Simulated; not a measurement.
# GaAs: an axial (c/a) deformation path

Aim: for GaAs, look for other minima along an axial (c/a) path.

Method: DFT PBE, scalar-relativistic, plane waves, PAW.

3 further runs of the same task are left out: 2 that didn't finish, 1 set aside as unsound or not needed.

## 1. The starting structure

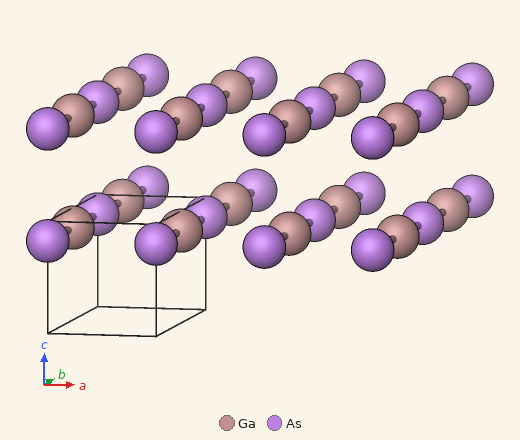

The starting structure, seen slightly off an axis (gallium pink, arsenic purple). 3×2×2 cells are drawn. Atoms on the faces are drawn again on the opposite ones.

Coordinates:

```cif
data_structure
_symmetry_space_group_name_H-M 'P 1'
_symmetry_Int_Tables_number 1
_cell_length_a 2.6990
_cell_length_b 5.4493
_cell_length_c 2.7444
_cell_angle_alpha 90.000
_cell_angle_beta 90.000
_cell_angle_gamma 90.000
_cell_volume 40.36
loop_
_atom_site_label
_atom_site_type_symbol
_atom_site_fract_x
_atom_site_fract_y
_atom_site_fract_z
_atom_site_occupancy
Ga1 Ga 0.00000 0.50000 0.82477 1
As1 As 0.00000 0.00000 0.82523 1
```

It goes back to an entry of the Materials Project, which need not be the stable form.

It is the result of an earlier relaxation at this level (volume 20.18 Å³/atom; gap on the mesh: none (metal)).

## 2. Zero of the scan

File input.yaml:

```yaml
crystal:
  lattice:
    - [2.6990449059, 0.0, 0.0]
    - [0.0, 5.4493498115, 0.0]
    - [0.0, 0.0, 2.7443774879]
  atoms:
    - { symbol: Ga, position: [0.0, 0.5, 0.8247705927] }
    - { symbol: As, position: [0.0, 0.0, 0.8252294073] }
basis:
  ecutwfc: 420
kpoints:
  mp_grid: { grid: [24, 12, 24] }
hamiltonian:
  xc: pbe
scf:
  occupations: { method: gaussian, width: 0.15 }
output:
  forces: true
  stress: true
  eigenvalues: true
  write_density: true
  write_potential: true
  elf: true
  volumetric_format: npy
```

Launch:

```console
$ dft run input.yaml --threads 1 --pin off --max-ram 2560MiB --backend cpu --events-out ev --progress --plain --runs-dir out
```

Log (excerpt; [...] marks lines left out):

```text
Warning: RAYON_NUM_THREADS=1 ignored (pool sized by the plan → 1); use --threads N
[...]
Pseudopotentials: kind: paw
Pseudopotential: Ga, paw, valence charge 13, recommended cutoff 420 eV (normal), Ga.paw
Pseudopotential: As, paw, valence charge 15, recommended cutoff 420 eV (normal), As.paw
Functional definition: PBE
[...]
Crystal: 2 atoms, lattice volume = 40.364 Å³
Basis set: ecut = 420 eV, 791 PW (Γ), exchange–correlation on 40×80×40 points (8 copies of the dense FFT grid, shifted against one another)
Bands: 18, of which v1, the nominal top of the filled ones, is band 14 counted from 1 (13 counted from 0)
Symmetry: 4 space group operations
Space group: Pmm2 (ITA 25), of the structure as read, at distance tolerance 3.4e-5 Å
k-points: 1183 of 6912 (time reversal used)
[...]
SCF iter   1: F=—  HF=-8639.018397 eV  |F-HF|=—  |Δ(HF+E_count)|=         —  Δρ=1.25e-3  dr2=1.39e-3  ethr=1.77e-3  ⟨swp⟩=5.0  Hψ=91596  notcnv=0
[...]
SCF iter   7: F=-8639.017907 eV  HF=-8639.017907 eV  |F-HF|=8.31e-9  |Δ(HF+E_count)|=   1.80e-7  Δρ=9.30e-6  dr2=3.69e-8  ethr=3.57e-10  ⟨swp⟩=8.9  Hψ=164576  notcnv=0
[...]
SCF converged after 7 iterations
Free energy (F): -8639.017907 eV
[...]
E sigma→0 (E₀):  -8639.012473 eV
Entropy (-TS):   -0.010868 eV (-5.434 meV/atom)
Fermi energy:    9.954983 eV
[...]
--- Forces (eV/Å), atoms counted from 1 ---
  atom   1  Ga     0.00000000     0.00000000     0.00015723
  atom   2  As     0.00000000     0.00000000    -0.00015722
[...]
--- Stress (GPa, compression-positive) ---
        0.073266       0.000000       0.000000
        0.000000       0.605740       0.000000
        0.000000       0.000000      -0.806671
  P = ⅓ Tr σ = -0.0426 GPa (-0.426 kbar)
--- Band table (eV; the first three rows and the last of 1183) ---
  k-point 0: bands = ["-25.9822", "-25.8851", "-25.8786", "-25.8515", "-25.8495", "-5.1535", "-5.0592", "-4.7315", "-4.7170", "-4.6549", "-3.7248", "2.0350", "4.3968", "14.6343", "15.1995", "16.4707", "19.3267", "20.0089"]
[...]
```

Run time: 32 s. Hardware: 1 thread of AMD EPYC 9R45 (Zen 5), shared host; peak memory 1.1 GiB.

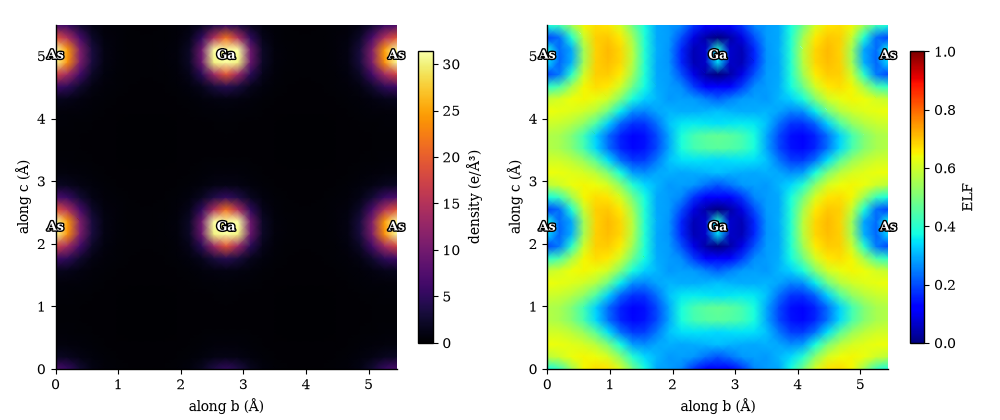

Density (left) and ELF (right) in a lattice plane of the grid's cell (edges 5.45 and 2.74 Å, at 0.000 of the third edge), which holds Ga and As. Only atoms in the plane are labelled; the density scale stops at 31.36 e/Å³. Both are smooth fields of the valence electrons: close to the nuclei they are not physical.

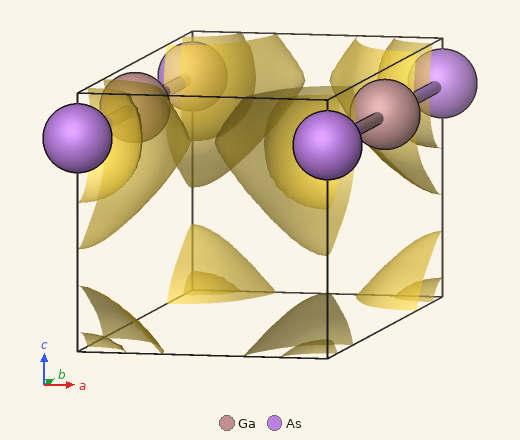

Surface of ELF = 0.58, drawn in one cell.

Maxima of ELF outside the ion cores: 0.71 on the As–Ga line, 1.0 Å from As; 0.64 in the shell around As, 0.9 Å from As; 0.50 on the Ga–Ga line, 1.4 Å from Ga.

The reference gives a free energy of -8639.0179 eV, pressure -0.04 GPa, largest force 0.000 eV/Å and gap on the mesh none (metal).

## 3. A run with other settings

input.yaml, as its differences from that of step 2:

```diff
@@ -14,11 +14,12 @@
   xc: pbe
+  pseudopotentials: { kind: nc }
 scf:
   occupations: { method: gaussian, width: 0.15 }
+  max_iter: 50
 output:
   forces: true
+  eigenvalues: true
   stress: true
-  eigenvalues: true
-  write_density: true
-  write_potential: true
-  elf: true
-  volumetric_format: npy
+magnetization:
+  spin_polarized: true
+  spin_orbit: true
```

Launch:

```console
$ dft run input.yaml --threads 1 --pin off --max-ram 2560MiB --backend cpu --events-out ev --progress --plain --runs-dir out
```

Log:

```text
Error: 2 input errors — fix all and re-run
  1. inconsistent input (magnetization.spin_orbit, magnetization.noncollinear): true requires noncollinear: true — spin–orbit coupling acts on 2-spinor wavefunctions; set both flags
  2. inconsistent input (magnetization.spin_orbit, hamiltonian.pseudopotentials.kind): true requires a fully-relativistic hamiltonian.pseudopotentials.kind (nc_fr or paw_fr), or kind: all_electron without datasets and paw, which then solves Dirac's equation on LAPW. paw_fr resolves this project's PAW files (source: dft) by j as it reads them
```

Run time: 0.02 s. Hardware: 1 thread of AMD EPYC 9R45 (Zen 5), shared host; peak memory 0.039 GiB.

## 4. Why it ended so

Nothing was computed: the input was turned down at the start. Its message: «2 input errors — fix all and re-run 1. inconsistent input (magnetization.spin_orbit, magnetization.noncollinear): true requires noncollinear: true — spin–orbit coupling acts on 2-spinor wavefunctions; set both flags»

The suspect setting: magnetization.spin_orbit is true. Spin-orbit coupling was asked of a set-up that can't carry it.

What to do: delete magnetization.spin_orbit (the default then holds).

## 5. Setting up an axial (c/a) deformation path

At fixed volume and fractional coordinates, lengths along (0.000, 0.000, 1.000) are scaled against those across it; ρ is that ratio over its starting value.

## 6. Point ρ = 0.850

File input.yaml:

```yaml
crystal:
  lattice:
    - [2.8492931568, 0.0, 0.0]
    - [0.0, 5.7526998136, 0.0]
    - [0.0, 0.0, 2.4625768849]
  atoms:
    - { symbol: Ga, position: [0.0, 0.5, 0.8247705927] }
    - { symbol: As, position: [0.0, 0.0, 0.8252294073] }
basis:
  ecutwfc: 420
kpoints:
  mp_grid: { grid: [24, 12, 24] }
hamiltonian:
  xc: pbe
scf:
  occupations: { method: gaussian, width: 0.15 }
output:
  forces: true
  stress: true
  eigenvalues: true
```

Launch:

```console
$ dft run input.yaml --threads 1 --pin off --max-ram 2560MiB --backend cpu --events-out ev --progress --plain --runs-dir out
```

Log (excerpt; [...] marks lines left out):

```text
Warning: RAYON_NUM_THREADS=1 ignored (pool sized by the plan → 1); use --threads N
[...]
[... 4 set-up lines as earlier in the session ...]
[...]
Crystal: 2 atoms, lattice volume = 40.364 Å³
Basis set: ecut = 420 eV, 811 PW (Γ), exchange–correlation on 40×80×36 points (8 copies of the dense FFT grid, shifted against one another)
Bands: 18, of which v1, the nominal top of the filled ones, is band 14 counted from 1 (13 counted from 0)
[... 2 set-up lines as earlier in the session ...]
k-points: 1183 of 6912 (time reversal used)
[...]
SCF iter   1: F=—  HF=-8638.769082 eV  |F-HF|=—  |Δ(HF+E_count)|=         —  Δρ=1.57e-3  dr2=2.07e-3  ethr=1.77e-3  ⟨swp⟩=5.1  Hψ=96672  notcnv=0
[...]
SCF iter   7: F=-8638.768474 eV  HF=-8638.768474 eV  |F-HF|=3.69e-8  |Δ(HF+E_count)|=   1.14e-7  Δρ=1.55e-5  dr2=8.62e-8  ethr=3.57e-10  ⟨swp⟩=3.2  Hψ=85391  notcnv=0
[...]
SCF converged after 7 iterations
Free energy (F): -8638.768474 eV
[...]
E sigma→0 (E₀):  -8638.762896 eV
Entropy (-TS):   -0.011156 eV (-5.578 meV/atom)
Fermi energy:    9.961669 eV
[...]
--- Forces (eV/Å), atoms counted from 1 ---
  atom   1  Ga     0.00000000    -0.00000000     0.00046171
  atom   2  As     0.00000000     0.00000000    -0.00046170
[...]
--- Stress (GPa, compression-positive) ---
       -2.842306       0.000000       0.000000
        0.000000      -4.007655      -0.000000
        0.000000      -0.000000      16.685508
  P = ⅓ Tr σ = 3.2785 GPa (32.785 kbar)
--- Band table (eV; the first three rows and the last of 1183) ---
  k-point 0: bands = ["-26.0981", "-25.9206", "-25.9177", "-25.8929", "-25.8848", "-5.3683", "-5.0894", "-4.8192", "-4.6659", "-4.6262", "-4.1149", "1.3718", "4.3120", "13.1206", "14.5639", "18.3060", "18.5116", "18.5528"]
[...]
```

It took 21 s on 1 thread of AMD EPYC 9R45 (Zen 5), shared host; peak memory 1.1 GiB.

## 7. A run with other settings

input.yaml, as its differences from that of step 6:

```diff
@@ -16,5 +16,6 @@
   occupations: { method: gaussian, width: 0.15 }
+  convergence: { dr2_threshold: 0.0001 }
 output:
   forces: true
+  eigenvalues: true
   stress: true
-  eigenvalues: true
```

Launch:

```console
$ dft run input.yaml --threads 1 --pin off --max-ram 2560MiB --backend cpu --events-out ev --progress --plain --runs-dir out
```

Log (excerpt; [...] marks lines left out):

```text
Warning: scf.convergence.dr2_threshold = 1e-4 eV is looser than this run's default, which is 1e-7 eV or tighter. The error in the forces grows as the threshold's square root, so leave the key out unless less accurate forces are enough
Warning: output.stress: scf.convergence.dr2_threshold = 1e-4 eV is looser than the 2e-10 eV advised for a printed stress (1e-10 eV for each atom of the cell: 2). What an SCF threshold leaves in a stress goes as its square root, and in the free energy as the threshold itself, and one [...]
Warning: RAYON_NUM_THREADS=1 ignored (pool sized by the plan → 1); use --threads N
[...]
[... 4 set-up lines as earlier in the session ...]
[...]
Crystal: 2 atoms, lattice volume = 40.364 Å³
Basis set: ecut = 420 eV, 811 PW (Γ), exchange–correlation on 40×80×36 points (8 copies of the dense FFT grid, shifted against one another)
Bands: 18, of which v1, the nominal top of the filled ones, is band 14 counted from 1 (13 counted from 0)
[... 2 set-up lines as earlier in the session ...]
k-points: 1183 of 6912 (time reversal used)
[...]
SCF iter   1: F=—  HF=-8638.769082 eV  |F-HF|=—  |Δ(HF+E_count)|=         —  Δρ=1.57e-3  dr2=2.07e-3  ethr=1.77e-3  ⟨swp⟩=5.1  Hψ=96672  notcnv=0
[...]
SCF iter   6: F=-8638.768473 eV  HF=-8638.768473 eV  |F-HF|=1.65e-7  |Δ(HF+E_count)|=   8.83e-7  Δρ=3.37e-5  dr2=5.07e-7  ethr=5.70e-9  ⟨swp⟩=1.8  Hψ=67196  notcnv=0
[...]
SCF converged after 6 iterations
Free energy (F): -8638.768473 eV
[...]
E sigma→0 (E₀):  -8638.762896 eV
Entropy (-TS):   -0.011155 eV (-5.578 meV/atom)
Fermi energy:    9.961760 eV
[...]
--- Forces (eV/Å), atoms counted from 1 ---
  atom   1  Ga     0.00000000    -0.00000000     0.00046185
  atom   2  As     0.00000000     0.00000000    -0.00046170
[...]
--- Stress (GPa, compression-positive) ---
       -2.842695       0.000000       0.000000
        0.000000      -4.008365      -0.000000
        0.000000      -0.000000      16.685848
  P = ⅓ Tr σ = 3.2783 GPa (32.783 kbar)
--- Band table (eV; the first three rows and the last of 1183) ---
  k-point 0: bands = ["-26.0985", "-25.9210", "-25.9181", "-25.8933", "-25.8853", "-5.3675", "-5.0887", "-4.8184", "-4.6650", "-4.6253", "-4.1149", "1.3720", "4.3120", "13.1206", "14.5640", "18.3061", "18.5117", "18.5529"]
[...]
```

Wall time 20 s (1 thread of AMD EPYC 9R45 (Zen 5), shared host); peak memory 1.1 GiB.

## 8. A look at that input

This run ends as converged, with warnings (force scf threshold loose, stress scf threshold loose). Its log warns: «scf.convergence.dr2_threshold = 1e-4 eV is looser than this run's default, which is 1e-7 eV or tighter. The error in the forces grows as the threshold's square root ...»

The threshold asked is loose, but the program put off the close and ended at dr2 = 5.1e-7, so little accuracy was lost here.

The way back: delete scf.convergence.dr2_threshold (the default then holds).

| run | ending | energy change | pressure (GPa) | gap (eV) | force (eV/Å) | cycles | time |
| --- | --- | --- | --- | --- | --- | --- | --- |
| step 6 | converged | 0 | 3.3 | 0.00 | 0.00 | 7 | 21 s |
| altered | converged | 0.0 meV/atom | 3.3 | 0.00 | 0.00 | 6 | 20 s |

Same state: the changed convergence setting leaves the energy within 0.5 meV/atom. Cost: 6 SCF cycles against 7.

## 9. ρ = 1.200

input.yaml, as its differences from that of step 6:

```diff
@@ -2,5 +2,5 @@
   lattice:
-    - [2.8492931568, 0.0, 0.0]
-    - [0.0, 5.7526998136, 0.0]
-    - [0.0, 0.0, 2.4625768849]
+    - [2.5398985, 0.0, 0.0]
+    - [0.0, 5.1280345066, 0.0]
+    - [0.0, 0.0, 3.0990697116]
   atoms:
```

Launch:

```console
$ dft run input.yaml --threads 1 --pin off --max-ram 2560MiB --backend cpu --events-out ev --progress --plain --runs-dir out
```

Log (excerpt; [...] marks lines left out):

```text
[...]
SCF converged after 8 iterations
Free energy (F): -8638.705002 eV
[...]
E sigma→0 (E₀):  -8638.698929 eV
Entropy (-TS):   -0.012147 eV (-6.073 meV/atom)
Fermi energy:    9.873441 eV
[...]
--- Forces (eV/Å), atoms counted from 1 ---
  atom   1  Ga     0.00000000     0.00000000    -0.00068630
  atom   2  As     0.00000000     0.00000000     0.00068631
[...]
--- Stress (GPa, compression-positive) ---
       10.956155       0.000000       0.000000
        0.000000       8.738056       0.000000
        0.000000       0.000000      -7.521363
  P = ⅓ Tr σ = 4.0576 GPa (40.576 kbar)
--- Band table (eV; the first three rows and the last of 1183) ---
  k-point 0: bands = ["-26.0590", "-25.9405", "-25.9308", "-25.9236", "-25.9093", "-5.3031", "-5.1629", "-4.8797", "-4.7212", "-4.7177", "-3.7400", "2.6939", "4.2319", "11.2366", "16.4105", "16.9612", "17.4619", "18.4731"]
[...]
```

It took 22 s on 1 thread of AMD EPYC 9R45 (Zen 5), shared host; peak memory 1.1 GiB.

## 10. Point ρ = 0.920

input.yaml, as its differences from that of step 9:

```diff
@@ -2,5 +2,5 @@
   lattice:
-    - [2.5398985, 0.0, 0.0]
-    - [0.0, 5.1280345066, 0.0]
-    - [0.0, 0.0, 3.0990697116]
+    - [2.7751140391, 0.0, 0.0]
+    - [0.0, 5.6029327755, 0.0]
+    - [0.0, 0.0, 2.595986321]
   atoms:
@@ -20 +20,5 @@
   eigenvalues: true
+  write_density: true
+  write_potential: true
+  elf: true
+  volumetric_format: npy
```

Launch:

```console
$ dft run input.yaml --threads 1 --pin off --max-ram 2560MiB --backend cpu --events-out ev --progress --plain --runs-dir out
```

Log (excerpt; [...] marks lines left out):

```text
[...]
SCF converged after 7 iterations
Free energy (F): -8638.976249 eV
[...]
E sigma→0 (E₀):  -8638.971881 eV
Entropy (-TS):   -0.008735 eV (-4.368 meV/atom)
Fermi energy:    9.918134 eV
[...]
--- Forces (eV/Å), atoms counted from 1 ---
  atom   1  Ga     0.00000000     0.00000000     0.00036196
  atom   2  As     0.00000000     0.00000000    -0.00036183
[...]
--- Stress (GPa, compression-positive) ---
       -2.146049       0.000000       0.000000
        0.000000      -2.641507       0.000000
        0.000000       0.000000       6.949530
  P = ⅓ Tr σ = 0.7207 GPa (7.207 kbar)
--- Band table (eV; the first three rows and the last of 1183) ---
  k-point 0: bands = ["-25.9817", "-25.8665", "-25.8612", "-25.8361", "-25.8295", "-5.2372", "-5.0818", "-4.7775", "-4.7130", "-4.6596", "-3.8571", "1.6842", "4.3788", "14.1648", "15.4953", "16.5448", "19.0830", "19.5981"]
[...]
```

Wall time 28 s (1 thread of AMD EPYC 9R45 (Zen 5), shared host); peak memory 1.1 GiB.

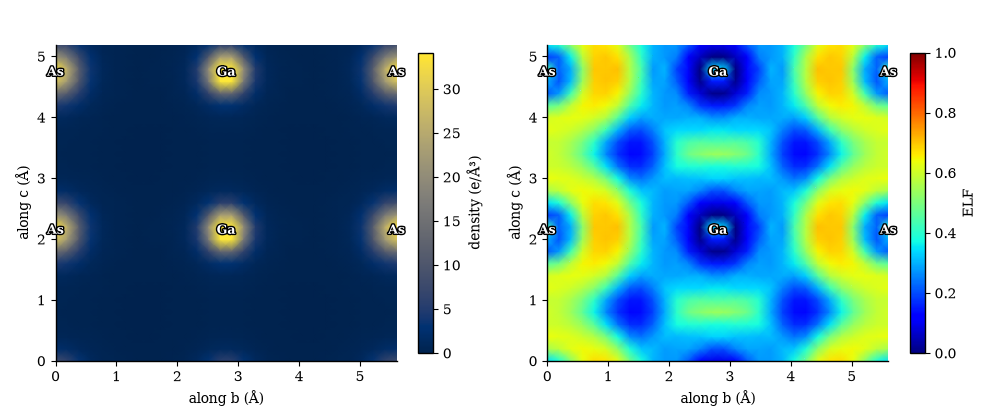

Density (left) and ELF (right) in a lattice plane of the grid's cell (edges 5.60 and 2.60 Å, at 0.000 of the third edge), which holds Ga and As. Only atoms in the plane are labelled; the density scale stops at 34.14 e/Å³. Both are smooth fields of the valence electrons: close to the nuclei they are not physical.

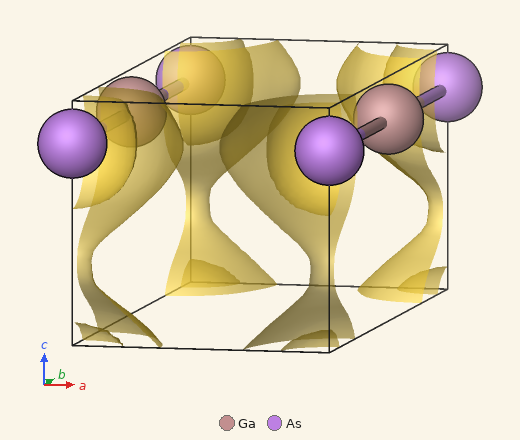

Surface of ELF = 0.58, drawn in one cell.

Outside the cores ELF peaks at 0.70 on the As–Ga line, 1.2 Å from As; 0.64 in the shell around As, 0.9 Å from As; 0.60 on the As–As line, 1.3 Å from As.

## 11. Point ρ = 1.100

File input.yaml:

```yaml
crystal:
  lattice:
    - [2.614643899, 0.0, 0.0]
    - [0.0, 5.2789448619, 0.0]
    - [0.0, 0.0, 2.9244147896]
  atoms:
    - { symbol: Ga, position: [0.0, 0.5, 0.8247705927] }
    - { symbol: As, position: [0.0, 0.0, 0.8252294073] }
basis:
  ecutwfc: 420
kpoints:
  mp_grid: { grid: [24, 12, 24] }
hamiltonian:
  xc: pbe
scf:
  occupations: { method: gaussian, width: 0.15 }
output:
  forces: true
  stress: true
  eigenvalues: true
```

Launch:

```console
$ dft run input.yaml --threads 1 --pin off --max-ram 2560MiB --backend cpu --events-out ev --progress --plain --runs-dir out
```

Log (excerpt; [...] marks lines left out):

```text
Warning: RAYON_NUM_THREADS=1 ignored (pool sized by the plan → 1); use --threads N
[...]
[... 4 set-up lines as earlier in the session ...]
[...]
Crystal: 2 atoms, lattice volume = 40.364 Å³
Basis set: ecut = 420 eV, 789 PW (Γ), exchange–correlation on 36×72×40 points (8 copies of the dense FFT grid, shifted against one another)
Bands: 18, of which v1, the nominal top of the filled ones, is band 14 counted from 1 (13 counted from 0)
[... 2 set-up lines as earlier in the session ...]
k-points: 1183 of 6912 (time reversal used)
[...]
SCF iter   1: F=—  HF=-8638.918439 eV  |F-HF|=—  |Δ(HF+E_count)|=         —  Δρ=2.41e-3  dr2=8.78e-3  ethr=1.77e-3  ⟨swp⟩=5.1  Hψ=94269  notcnv=0
[...]
SCF iter   8: F=-8638.916113 eV  HF=-8638.916113 eV  |F-HF|=1.81e-8  |Δ(HF+E_count)|=   1.22e-7  Δρ=7.85e-6  dr2=1.33e-8  ethr=3.57e-10  ⟨swp⟩=5.2  Hψ=91610  notcnv=0
[...]
SCF converged after 8 iterations
Free energy (F): -8638.916113 eV
[...]
E sigma→0 (E₀):  -8638.910667 eV
Entropy (-TS):   -0.010892 eV (-5.446 meV/atom)
Fermi energy:    9.914271 eV
[...]
--- Forces (eV/Å), atoms counted from 1 ---
  atom   1  Ga     0.00000000    -0.00000000    -0.00021542
  atom   2  As    -0.00000000     0.00000000     0.00021541
[...]
--- Stress (GPa, compression-positive) ---
        5.302107       0.000000       0.000000
        0.000000       4.226528      -0.000000
        0.000000      -0.000000      -6.055226
  P = ⅓ Tr σ = 1.1578 GPa (11.578 kbar)
--- Band table (eV; the first three rows and the last of 1183) ---
  k-point 0: bands = ["-25.9906", "-25.8925", "-25.8890", "-25.8714", "-25.8605", "-5.2089", "-5.0935", "-4.8099", "-4.7153", "-4.6962", "-3.6727", "2.3905", "4.3469", "12.7543", "16.4006", "17.5474", "17.8422", "18.4553"]
[...]
```

Run time: 22 s. Hardware: 1 thread of AMD EPYC 9R45 (Zen 5), shared host; peak memory 1.2 GiB.

## 12. At ρ = 0.960

input.yaml, as its differences from that of step 11:

```diff
@@ -2,5 +2,5 @@
   lattice:
-    - [2.614643899, 0.0, 0.0]
-    - [0.0, 5.2789448619, 0.0]
-    - [0.0, 0.0, 2.9244147896]
+    - [2.7360227188, 0.0, 0.0]
+    - [0.0, 5.5240077163, 0.0]
+    - [0.0, 0.0, 2.6706973174]
   atoms:
```

Launch:

```console
$ dft run input.yaml --threads 1 --pin off --max-ram 2560MiB --backend cpu --events-out ev --progress --plain --runs-dir out
```

Log (excerpt; [...] marks lines left out):

```text
Warning: RAYON_NUM_THREADS=1 ignored (pool sized by the plan → 1); use --threads N
[...]
[... 4 set-up lines as earlier in the session ...]
[...]
Crystal: 2 atoms, lattice volume = 40.364 Å³
Basis set: ecut = 420 eV, 803 PW (Γ), exchange–correlation on 40×80×36 points (8 copies of the dense FFT grid, shifted against one another)
Bands: 18, of which v1, the nominal top of the filled ones, is band 14 counted from 1 (13 counted from 0)
[... 2 set-up lines as earlier in the session ...]
k-points: 1183 of 6912 (time reversal used)
[...]
SCF iter   1: F=—  HF=-8639.016124 eV  |F-HF|=—  |Δ(HF+E_count)|=         —  Δρ=1.05e-3  dr2=4.05e-4  ethr=1.77e-3  ⟨swp⟩=5.0  Hψ=91446  notcnv=0
[...]
SCF iter   7: F=-8639.015840 eV  HF=-8639.015840 eV  |F-HF|=1.48e-8  |Δ(HF+E_count)|=   1.91e-7  Δρ=7.85e-6  dr2=2.40e-8  ethr=3.57e-10  ⟨swp⟩=5.9  Hψ=98001  notcnv=0
[...]
SCF converged after 7 iterations
Free energy (F): -8639.015840 eV
[...]
E sigma→0 (E₀):  -8639.011198 eV
Entropy (-TS):   -0.009284 eV (-4.642 meV/atom)
Fermi energy:    9.964326 eV
[...]
--- Forces (eV/Å), atoms counted from 1 ---
  atom   1  Ga     0.00000000     0.00000000     0.00028648
  atom   2  As    -0.00000000     0.00000000    -0.00028634
[...]
--- Stress (GPa, compression-positive) ---
       -0.208197      -0.000000      -0.000000
       -0.000000      -0.961072      -0.000000
       -0.000000      -0.000000       1.407071
  P = ⅓ Tr σ = 0.0793 GPa (0.793 kbar)
--- Band table (eV; the first three rows and the last of 1183) ---
  k-point 0: bands = ["-25.9895", "-25.8847", "-25.8793", "-25.8503", "-25.8486", "-5.1698", "-5.0583", "-4.7319", "-4.7098", "-4.6447", "-3.7844", "1.8720", "4.3944", "14.6870", "15.5259", "15.9972", "19.4014", "19.8455"]
[...]
```

Wall time 22 s (1 thread of AMD EPYC 9R45 (Zen 5), shared host); peak memory 1.1 GiB.

(Part 1 of 2 ends here.)
